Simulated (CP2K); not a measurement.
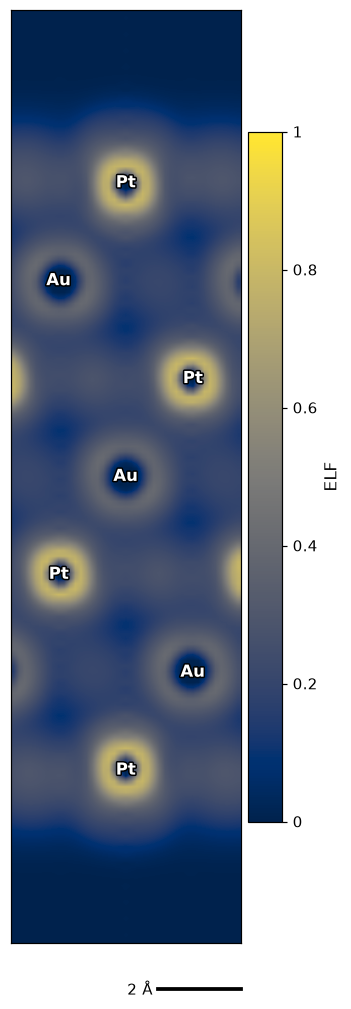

*Pt4Au3 (slab). Electron localisation function on the (110) plane of the calculation cell, a cut from vacuum to vacuum.*

Method: CP2K 2026.2, Kohn-Sham DFT of a periodic cell, PBE, GTH-PBE with UZH-TZVP basis.

Core electrons are replaced by pseudopotentials, and the valence fields are smoothed inside the atomic spheres.

Input

```
&GLOBAL
  PROJECT pt4au3_workfunction
  RUN_TYPE ENERGY_FORCE
  PRINT_LEVEL LOW
&END GLOBAL
&FORCE_EVAL
  METHOD QS
  &DFT
    BASIS_SET_FILE_NAME BASIS_MOLOPT_UZH
    POTENTIAL_FILE_NAME POTENTIAL_UZH
    &MGRID
      CUTOFF 500
      REL_CUTOFF 60
      NGRIDS 4
    &END MGRID
    &QS
      METHOD GPW
      EPS_DEFAULT 1.0E-10
    &END QS
    &KPOINTS
      SCHEME MONKHORST-PACK 11 11 1
      GAMMA_CENTERED T
      SYMMETRY T
      SYMMETRY_BACKEND SPGLIB
    &END KPOINTS
    &SCF
      SCF_GUESS ATOMIC
      EPS_SCF 1.0E-6
      MAX_SCF 100
      ADDED_MOS 41
      CHOLESKY OFF
      EPS_EIGVAL 1.0E-7
      &DIAGONALIZATION ON
        ALGORITHM STANDARD
      &END DIAGONALIZATION
      &MIXING ON
        METHOD BROYDEN_MIXING
        ALPHA 0.2
        BETA 1.5
        NBUFFER 8
      &END MIXING
      &SMEAR ON
        METHOD FERMI_DIRAC
        ELECTRONIC_TEMPERATURE [K] 580.226
      &END SMEAR
    &END SCF
    &XC
      &XC_FUNCTIONAL
        &GGA_X_PBE
        &END GGA_X_PBE
        &GGA_C_PBE
        &END GGA_C_PBE
      &END XC_FUNCTIONAL
    &END XC
    &PRINT
      &KPOINTS ON
      &END KPOINTS
      &MULLIKEN ON
      &END MULLIKEN
      &MO ON
        ENERGIES T
        OCCUPATION_NUMBERS T
        &EACH
          QS_SCF 0
        &END EACH
        ADD_LAST NUMERIC
      &END MO
      &LOWDIN ON
      &END LOWDIN
      &HIRSHFELD ON
        SHAPE_FUNCTION DENSITY
      &END HIRSHFELD
      &E_DENSITY_CUBE ON
        STRIDE 2
      &END E_DENSITY_CUBE
      &V_HARTREE_CUBE ON
        STRIDE 2
      &END V_HARTREE_CUBE
      &ELF_CUBE ON
        STRIDE 2
      &END ELF_CUBE
    &END PRINT
  &END DFT
  &SUBSYS
    &CELL
      ABC 2.8192956260 2.8192956260 29.2602171741
      ALPHA_BETA_GAMMA 90.0000000000 90.0000000000 119.9999999999
      PERIODIC XYZ
    &END CELL
    &COORD
      SCALED
      Pt  0.3333333333 0.6666666667 0.2563207223
      Au  0.6666666667 0.3333333333 0.3375471482
      Pt  0.0000000000 0.0000000000 0.4187735741
      Au  0.3333333333 0.6666666667 0.5000000000
      Pt  0.6666666667 0.3333333333 0.5812264259
      Au  0.0000000000 0.0000000000 0.6624528518
      Pt  0.3333333333 0.6666666667 0.7436792777
    &END COORD
    &KIND Pt
      BASIS_SET TZVP-MOLOPT-PBE-GTH-q18
      POTENTIAL GTH-PBE-q18
    &END KIND
    &KIND Au
      BASIS_SET TZVP-MOLOPT-PBE-GTH-q11
      POTENTIAL GTH-PBE-q11
    &END KIND
    &PRINT
      &ATOMIC_COORDINATES ON
      &END ATOMIC_COORDINATES
      &CELL ON
      &END CELL
    &END PRINT
  &END SUBSYS
  &PRINT
    &FORCES ON
    &END FORCES
  &END PRINT
&END FORCE_EVAL
```

Command:

```sh
OMP_NUM_THREADS=1 mpirun -n 2 cp2k.psmp -i pt4au3_workfunction.inp -o pt4au3_workfunction.out
```

### What does the map show?

- Atoms in the plane: Pt and Au.
- Pt–Au (2.88 Å): the ELF is about 0.20 at the midpoint; no localised pair shows between them.
- The features right at Pt lie inside the core regions, where the map follows smoothed inner orbitals and isn't to be read closely.

Run time: the CP2K run behind this took 4.5 min on 2 MPI ranks of Arm Neoverse V1. The host was shared, so the time is rough.
